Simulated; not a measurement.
C14H8S2: molecular dynamics (part 1 of 2)

System: C14H8S2.
Method: RKS revPBE-d3bjatm/def2-SVP.

The geometry comes from this level: PBE-D4/def2-SVP. Figures and captions count atoms from 1; the log counts them from 0 in places.

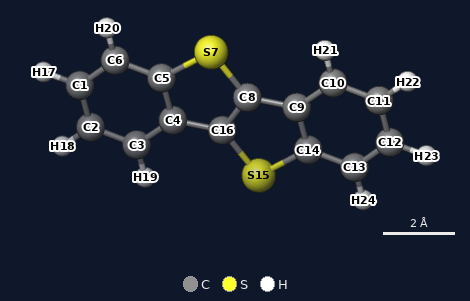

The starting structure (ball-and-stick view, seen at a tilt; atoms are numbered from 1 in the order of the input). Bond lengths as drawn: C–C 1.39 to 1.43 Å, C–H 1.10 Å and C–S 1.75 to 1.76 Å.

**The input**
```yaml
crystal:
  periodic: [false, false, false]
  atoms:
    - {symbol: C, position_ang: [-4.306971, 1.066305, 0.657358]}
    - {symbol: C, position_ang: [-4.225271, 0.254162, -0.495957]}
    - {symbol: C, position_ang: [-2.993888, -0.230598, -0.942530]}
    - {symbol: C, position_ang: [-1.817752, 0.096187, -0.231695]}
    - {symbol: C, position_ang: [-1.917495, 0.920435, 0.934975]}
    - {symbol: C, position_ang: [-3.157089, 1.405491, 1.380652]}
    - {symbol: S, position_ang: [-0.352351, 1.223079, 1.690386]}
    - {symbol: C, position_ang: [0.448018, 0.259837, 0.466322]}
    - {symbol: C, position_ang: [1.817685, -0.096640, 0.231994]}
    - {symbol: C, position_ang: [2.993848, 0.230428, 0.942640]}
    - {symbol: C, position_ang: [4.225331, -0.253758, 0.495683]}
    - {symbol: C, position_ang: [4.307034, -1.065945, -0.657590]}
    - {symbol: C, position_ang: [3.157110, -1.405417, -1.380702]}
    - {symbol: C, position_ang: [1.917462, -0.920724, -0.934790]}
    - {symbol: S, position_ang: [0.352297, -1.223630, -1.690022]}
    - {symbol: C, position_ang: [-0.448111, -0.260489, -0.465892]}
    - {symbol: H, position_ang: [-5.285572, 1.439262, 0.994967]}
    - {symbol: H, position_ang: [-5.142360, 0.000724, -1.048450]}
    - {symbol: H, position_ang: [-2.930247, -0.863405, -1.840676]}
    - {symbol: H, position_ang: [-3.222285, 2.038001, 2.278179]}
    - {symbol: H, position_ang: [2.930168, 0.863028, 1.840930]}
    - {symbol: H, position_ang: [5.142457, 0.000184, 1.047890]}
    - {symbol: H, position_ang: [5.285632, -1.438813, -0.995318]}
    - {symbol: H, position_ang: [3.222371, -2.037724, -2.278367]}
basis:
  gaussian: {orbitals: def2-SVP}
hamiltonian: {xc: {name: revPBE}, dispersion: d3bjatm}
md: {timestep: 1 fs, n_steps: 12, ensemble: nvt_langevin, temperature: 700, initial_velocities: maxwell_boltzmann, friction: 0.01, seed: 249}
scf: {omitted_lower_state_checks: [starts]}
```

Hardware: 4 threads of Arm Neoverse V1, 23 GiB of memory available, shared host.

Run as:
```bash
dft run in.yaml --threads 4 --pin off --events-out ev --progress --plain --max-ram 6963MiB
```

**What the program printed**
```
Functional definition: revPBE
  name "revPBE"
  cite "Zhang & Yang, Phys. Rev. Lett. 80, 890 (1998) doi:10.1103/PhysRevLett.80.890"
  cite "Perdew, Burke & Ernzerhof, Phys. Rev. Lett. 77, 3865 (1996) doi:10.1103/PhysRevLett.77.3865"
  parameter kappa = 1.245
  parameter beta = 0.06672455060314922
  exchange = pbe_x(kappa = kappa, mu = beta*pi^2/3)
  correlation = pbe_c(beta = beta)
these checks for a lower state are left out or cut short: starts
3086 factors; their error is unknown
mean field evaluation 1: about -36264.8290 eV, gradient 1.0e2 eV
mean field evaluation 2: about -36161.8809 eV, gradient 2.1e2 eV
mean field evaluation 4: about -36290.1951 eV, gradient 4.2e1 eV
mean field evaluation 8: about -36295.0622 eV, gradient 7.1e-1 eV
mean field evaluation 16: about -36294.8482 eV, gradient 1.1e-2 eV
mean field -36294.84821556 eV, -1333.8110703902 hartree, gradient 3.8e-5 eV, S^2 0.000000; 0 other end points of the search recorded, 0 dependent functions left out
the calculation of the forces begins
reference -36294.84827314 eV, -1333.8110725061 hartree; 62, 62 occupied and 210, 210 virtual orbitals, 3086 factors
md step     0: t =     0.00 fs  T =   670.8 K  F+E_penalty+E_count = -36297.30856552 eV  E_kin = 2.081086 eV  (35 SCF iters)
these checks for a lower state are left out or cut short: starts, cluster_reference, orbital_swaps, neighbouring_geometries, increment
3086 factors; their error is unknown
mean field -36294.70181253 eV, -1333.8056901781 hartree, gradient 1.8e-5 eV, S^2 0.000000; 0 other end points of the search recorded, 0 dependent functions left out
[... from here on the field's lines of each further geometry are left out, up to the last ...]
md step     1: t =     1.00 fs  T =   568.0 K  F+E_penalty+E_count = -36297.16151952 eV  E_kin = 1.762010 eV  (34 SCF iters, 3 dispersion substeps)
md step     2: t =     2.00 fs  T =   470.0 K  F+E_penalty+E_count = -36296.87394779 eV  E_kin = 1.457948 eV  (34 SCF iters, 3 dispersion substeps)
md step     3: t =     3.00 fs  T =   424.4 K  F+E_penalty+E_count = -36296.64632659 eV  E_kin = 1.316607 eV  (34 SCF iters, 3 dispersion substeps)
md step     4: t =     4.00 fs  T =   388.5 K  F+E_penalty+E_count = -36296.50688084 eV  E_kin = 1.205198 eV  (34 SCF iters, 3 dispersion substeps)
md step     5: t =     5.00 fs  T =   344.5 K  F+E_penalty+E_count = -36296.36670074 eV  E_kin = 1.068600 eV  (34 SCF iters, 3 dispersion substeps)
md step     6: t =     6.00 fs  T =   289.3 K  F+E_penalty+E_count = -36296.17099094 eV  E_kin = 0.897466 eV  (34 SCF iters, 3 dispersion substeps)
md step     7: t =     7.00 fs  T =   250.8 K  F+E_penalty+E_count = -36295.97104470 eV  E_kin = 0.778128 eV  (34 SCF iters, 3 dispersion substeps)
md step     8: t =     8.00 fs  T =   233.1 K  F+E_penalty+E_count = -36295.87708087 eV  E_kin = 0.723010 eV  (35 SCF iters, 3 dispersion substeps)
md step     9: t =     9.00 fs  T =   269.0 K  F+E_penalty+E_count = -36295.98333709 eV  E_kin = 0.834508 eV  (34 SCF iters, 3 dispersion substeps)
md step    10: t =    10.00 fs  T =   372.6 K  F+E_penalty+E_count = -36296.20520869 eV  E_kin = 1.155853 eV  (34 SCF iters, 3 dispersion substeps)
md step    11: t =    11.00 fs  T =   370.5 K  F+E_penalty+E_count = -36296.30542316 eV  E_kin = 1.149347 eV  (34 SCF iters, 3 dispersion substeps)
the calculation of the forces begins
reference -36293.81019725 eV, -1333.7729239209 hartree; 62, 62 occupied and 210, 210 virtual orbitals, 3086 factors
these checks for a lower state are left out or cut short: starts
3086 factors; their error is unknown
mean field -36293.81013931 eV, -1333.7729217914 hartree, gradient 2.0e-5 eV, S^2 0.000000; 0 other end points of the search recorded, 0 dependent functions left out
the calculation of the forces begins
reference -36293.81019725 eV, -1333.7729239209 hartree; 62, 62 occupied and 210, 210 virtual orbitals, 3086 factors
md step    12: t =    12.00 fs  T =   391.3 K  F+E_penalty+E_count = -36296.26659577 eV  E_kin = 1.213938 eV  (36 SCF iters, 3 dispersion substeps)
```

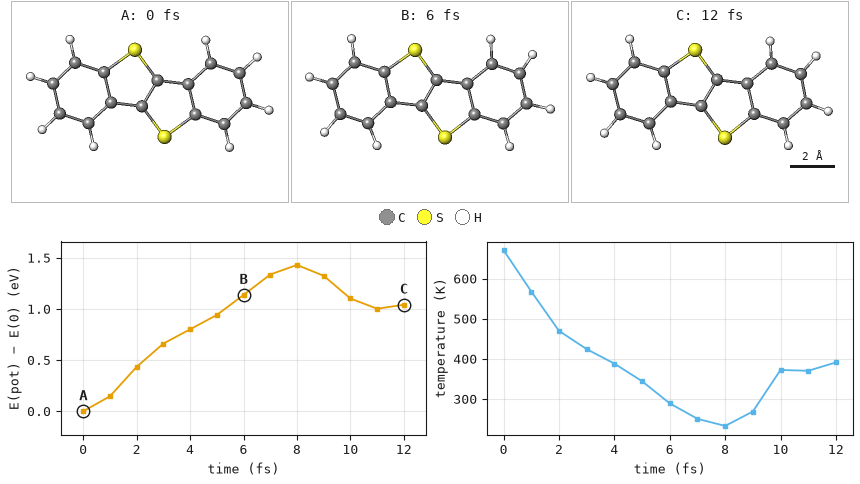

Frames of the molecular dynamics (ball-and-stick, seen on its broad side) above the curves, on which the letters mark them. The trajectory kept here has 13 frames over 12 fs. The temperature starts at 671 K, ranges from 233 to 671 K and averages 311 K over the second half. The potential energy ends 1.042 eV above its first value. After an unweighted best fit of the last frame on the first, the root-mean-square displacement is 0.13 Å, and H21 has moved furthest (0.25 Å).

```
Total energy: -36296.26665371 eV, -1333.8631970308 hartree
Atom 0 at    -4.360222     0.969660     0.752068 Å, force     2.694729     1.041313    -1.081363 eV/Å
Atom 1 at    -4.222503     0.256923    -0.491974 Å, force    -0.571903    -1.115657    -0.367136 eV/Å
Atom 2 at    -2.960990    -0.163463    -0.973673 Å, force    -0.625226     1.044748     1.598581 eV/Å
Atom 3 at    -1.821020     0.178376    -0.215634 Å, force    -0.245601    -1.106519    -0.458094 eV/Å
Atom 4 at    -1.906778     0.937039     0.983030 Å, force    -1.164802     1.313703    -0.357244 eV/Å
Atom 5 at    -3.148695     1.528169     1.358800 Å, force    -0.895958    -1.973137    -0.219105 eV/Å
Atom 6 at    -0.333814     1.203747     1.694811 Å, force    -0.170658     0.948376     1.290763 eV/Å
Atom 7 at     0.425975     0.257736     0.499589 Å, force    -0.153818    -0.185052    -1.147223 eV/Å
Atom 8 at     1.787006    -0.009616     0.195564 Å, force     1.684034    -1.226160     0.906519 eV/Å
Atom 9 at     3.024969     0.193560     0.914831 Å, force    -0.134927    -1.315232    -2.375593 eV/Å
Atom 10 at     4.263408    -0.328461     0.437113 Å, force    -1.294752     2.038298     0.995484 eV/Å
Atom 11 at     4.295726    -1.079649    -0.723614 Å, force    -1.043391    -0.599674    -0.169093 eV/Å
Atom 12 at     3.090050    -1.425778    -1.363597 Å, force    -0.292073     0.101156     0.640794 eV/Å
Atom 13 at     1.845895    -0.911233    -0.922793 Å, force     1.559001     0.263379    -0.582082 eV/Å
Atom 14 at     0.337853    -1.225203    -1.747324 Å, force    -0.990923     0.749067     1.206379 eV/Å
Atom 15 at    -0.489134    -0.249221    -0.443506 Å, force     1.202322    -0.384900    -0.648548 eV/Å
Atom 16 at    -5.326580     1.255295     1.125683 Å, force    -0.807354     0.320127     0.237036 eV/Å
Atom 17 at    -5.100559    -0.121710    -1.124221 Å, force     0.630544     0.649155     1.094342 eV/Å
Atom 18 at    -2.814860    -0.814457    -1.812992 Å, force    -0.173056    -0.386388    -0.963973 eV/Å
Atom 19 at    -3.159903     2.242849     2.192798 Å, force    -0.299247    -0.095856     0.154105 eV/Å
Atom 20 at     3.103889     0.669347     1.840437 Å, force    -0.419030     1.363690     1.864962 eV/Å
Atom 21 at     5.123773     0.092364     0.989327 Å, force     0.276238    -0.717343    -0.216914 eV/Å
Atom 22 at     5.202583    -1.541619    -1.039830 Å, force     1.122530    -0.423635    -0.568386 eV/Å
Atom 23 at     3.081768    -2.217159    -2.097069 Å, force     0.113322    -0.303458    -0.834210 eV/Å
Dipole moment:    -0.011702    -0.015602     0.033754 e Å
Checks for a lower state left out: starts
```

**Trajectory as extended XYZ (Å, eV, eV/Å), 13 frames, from step=0 to step=12**
```
24
Properties=species:S:1:pos:R:3:forces:R:3 step=0 time_fs=0.0 energy=-36297.30857 temperature=670.8
C    -4.3070    1.0663    0.6574   -0.1563   0.0591   0.0526
C    -4.2253    0.2542   -0.4960   -0.1514  -0.0391  -0.0860
C    -2.9939   -0.2306   -0.9425    0.0024  -0.1019  -0.1463
C    -1.8178    0.0962   -0.2317   -0.0626  -0.0460  -0.0793
C    -1.9175    0.9204    0.9350   -0.0011   0.0512   0.0744
C    -3.1571    1.4055    1.3807   -0.0212   0.1042   0.1451
S    -0.3524    1.2231    1.6904    0.0816   0.1294   0.2027
C     0.4480    0.2598    0.4663    0.0174   0.0983   0.1454
C     1.8177   -0.0966    0.2320    0.0626   0.0459   0.0792
C     2.9938    0.2304    0.9426   -0.0018   0.1022   0.1460
C     4.2253   -0.2538    0.4957    0.1509   0.0388   0.0870
C     4.3070   -1.0659   -0.6576    0.1561  -0.0592  -0.0533
C     3.1571   -1.4054   -1.3807    0.0216  -0.1041  -0.1449
C     1.9175   -0.9207   -0.9348    0.0012  -0.0513  -0.0743
S     0.3523   -1.2236   -1.6900   -0.0819  -0.1292  -0.2030
C    -0.4481   -0.2605   -0.4659   -0.0174  -0.0985  -0.1452
H    -5.2856    1.4393    0.9950    0.0005  -0.0029  -0.0047
H    -5.1424    0.0007   -1.0485    0.0004   0.0031   0.0050
H    -2.9302   -0.8634   -1.8407    0.0040   0.0071   0.0102
H    -3.2223    2.0380    2.2782    0.0013  -0.0039  -0.0047
H     2.9302    0.8630    1.8409   -0.0039  -0.0066  -0.0105
H     5.1425    0.0002    1.0479   -0.0004  -0.0038  -0.0048
H     5.2856   -1.4388   -0.9953   -0.0004   0.0036   0.0045
H     3.2224   -2.0377   -2.2784   -0.0015   0.0035   0.0050
24
Properties=species:S:1:pos:R:3:forces:R:3 step=1 time_fs=1.0 energy=-36297.16152 temperature=568.0
C    -4.3147    1.0590    0.6673    0.5587  -0.0677  -0.2088
C    -4.2176    0.2540   -0.4973   -1.6490  -0.2456  -0.5472
C    -2.9995   -0.2260   -0.9432    0.7678   0.0244   0.1703
C    -1.8205    0.1046   -0.2292    0.1476  -0.2568  -0.1417
C    -1.9097    0.9171    0.9406   -0.5288   0.2735   0.0186
C    -3.1566    1.4143    1.3787    0.1102  -0.1523  -0.0219
S    -0.3500    1.2209    1.6899    0.0680   0.2483   0.3804
C     0.4399    0.2608    0.4695    0.5413   0.1548   0.2276
C     1.8113   -0.0859    0.2308    0.4118  -0.1736   0.0917
C     3.0038    0.2278    0.9380   -0.6633  -0.8715  -1.2283
C     4.2211   -0.2620    0.4923    0.8943   0.3155   0.1183
C     4.3105   -1.0701   -0.6678   -0.5999   0.3474   0.5117
C     3.1457   -1.4043   -1.3774    0.5591  -0.1265   0.0469
C     1.9094   -0.9232   -0.9348    0.0284   0.2697   0.1875
S     0.3546   -1.2246   -1.6938   -0.2931  -0.0208  -0.0689
C    -0.4448   -0.2557   -0.4612   -0.5418  -0.3095  -0.5496
H    -5.2852    1.4115    1.0031   -0.4243   0.1943   0.1399
H    -5.1533   -0.0220   -1.0925    0.9248   0.3593   0.7595
H    -2.9031   -0.8623   -1.8219   -0.1171  -0.1758  -0.3477
H    -3.1926    2.0615    2.2632   -0.1468   0.0358   0.1123
H     2.9738    0.7945    1.8256   -0.2050   1.0821   1.4239
H     5.1267    0.0678    1.0623   -0.3172  -0.4516  -0.4068
H     5.2804   -1.4368   -0.9701    0.5599  -0.2827  -0.3647
H     3.2252   -2.0479   -2.2541   -0.0857  -0.1707  -0.3032
24
Properties=species:S:1:pos:R:3:forces:R:3 step=2 time_fs=2.0 energy=-36296.87395 temperature=470.0
C    -4.3222    1.0509    0.6767    1.0891  -0.0858  -0.3856
C    -4.2105    0.2536   -0.4988   -2.7272  -0.2920  -0.6841
C    -3.0052   -0.2206   -0.9431    1.5440   0.0072   0.2773
C    -1.8233    0.1118   -0.2269    0.3098  -0.4116  -0.1431
C    -1.9037    0.9137    0.9475   -0.9602   0.4613  -0.0798
C    -3.1563    1.4237    1.3769    0.1484  -0.3534  -0.0772
S    -0.3472    1.2186    1.6894    0.0338   0.3642   0.5564
C     0.4315    0.2609    0.4723    1.0439   0.2090   0.3101
C     1.8048   -0.0759    0.2296    0.7441  -0.3656   0.1089
C     3.0141    0.2246    0.9325   -1.4128  -1.4465  -2.2143
C     4.2190   -0.2689    0.4884    1.3833   0.5296   0.0571
C     4.3137   -1.0726   -0.6773   -0.9949   0.5608   0.8303
C     3.1357   -1.4036   -1.3748    0.9734  -0.2099   0.1244
C     1.9003   -0.9247   -0.9351    0.1677   0.5292   0.4028
S     0.3564   -1.2256   -1.6981   -0.5045   0.0780   0.0545
C    -0.4432   -0.2522   -0.4567   -1.0026  -0.5064  -0.9328
H    -5.2916    1.3849    1.0115   -0.6409   0.3064   0.2199
H    -5.1561   -0.0394   -1.1245    1.3696   0.5705   1.2014
H    -2.8792   -0.8611   -1.8078   -0.2240  -0.2652  -0.5562
H    -3.1697    2.0842    2.2525   -0.2585   0.0163   0.1320
H     3.0152    0.7373    1.8223   -0.3230   1.7801   2.4918
H     5.1047    0.1216    1.0751   -0.3776  -0.8144  -0.6685
H     5.2840   -1.4374   -0.9513    0.7688  -0.4327  -0.5754
H     3.2236   -2.0655   -2.2324   -0.1497  -0.2291  -0.4497
24
Properties=species:S:1:pos:R:3:forces:R:3 step=3 time_fs=3.0 energy=-36296.64633 temperature=424.4
C    -4.3294    1.0411    0.6864    1.3007   0.0548  -0.4223
C    -4.2053    0.2528   -0.4995   -3.3900  -0.2575  -0.6368
C    -3.0100   -0.2144   -0.9427    2.2633  -0.1357   0.2217
C    -1.8257    0.1182   -0.2242    0.4117  -0.5431  -0.1555
C    -1.8991    0.9100    0.9537   -1.3303   0.6652  -0.1224
C    -3.1566    1.4330    1.3760    0.1778  -0.4730   0.0048
S    -0.3444    1.2163    1.6889   -0.0241   0.4862   0.7387
C     0.4238    0.2611    0.4762    1.4578   0.2233   0.3146
C     1.7980   -0.0668    0.2274    1.0890  -0.5086   0.1795
C     3.0244    0.2208    0.9261   -2.2164  -1.2604  -2.0016
C     4.2178   -0.2759    0.4852    1.7041   0.6528  -0.1425
C     4.3162   -1.0737   -0.6861   -1.0078   0.5646   0.9498
C     3.1265   -1.4036   -1.3714    1.3077  -0.3767   0.0504
C     1.8913   -0.9245   -0.9359    0.3278   0.7179   0.5673
S     0.3577   -1.2269   -1.7030   -0.7117   0.1836   0.1852
C    -0.4431   -0.2492   -0.4522   -1.3304  -0.6925  -1.2734
H    -5.3055    1.3630    1.0202   -0.5529   0.3024   0.2016
H    -5.1475   -0.0505   -1.1449    1.4523   0.6613   1.4003
H    -2.8552   -0.8623   -1.7975   -0.3452  -0.2355  -0.6023
H    -3.1483    2.1059    2.2491   -0.3624  -0.1039   0.0020
H     3.0518    0.6965    1.8395   -0.4051   1.7262   2.3763
H     5.0784    0.1644    1.0789   -0.2148  -1.0569  -0.7561
H     5.2944   -1.4421   -0.9407    0.6017  -0.4238  -0.6367
H     3.2179   -2.0881   -2.2130   -0.2027  -0.1705  -0.4425
```

Timing: the run behind this (24 atoms in its input) needed 1.7 min on 4 threads of Arm Neoverse V1. The machine was shared with other jobs. The program was a development build.
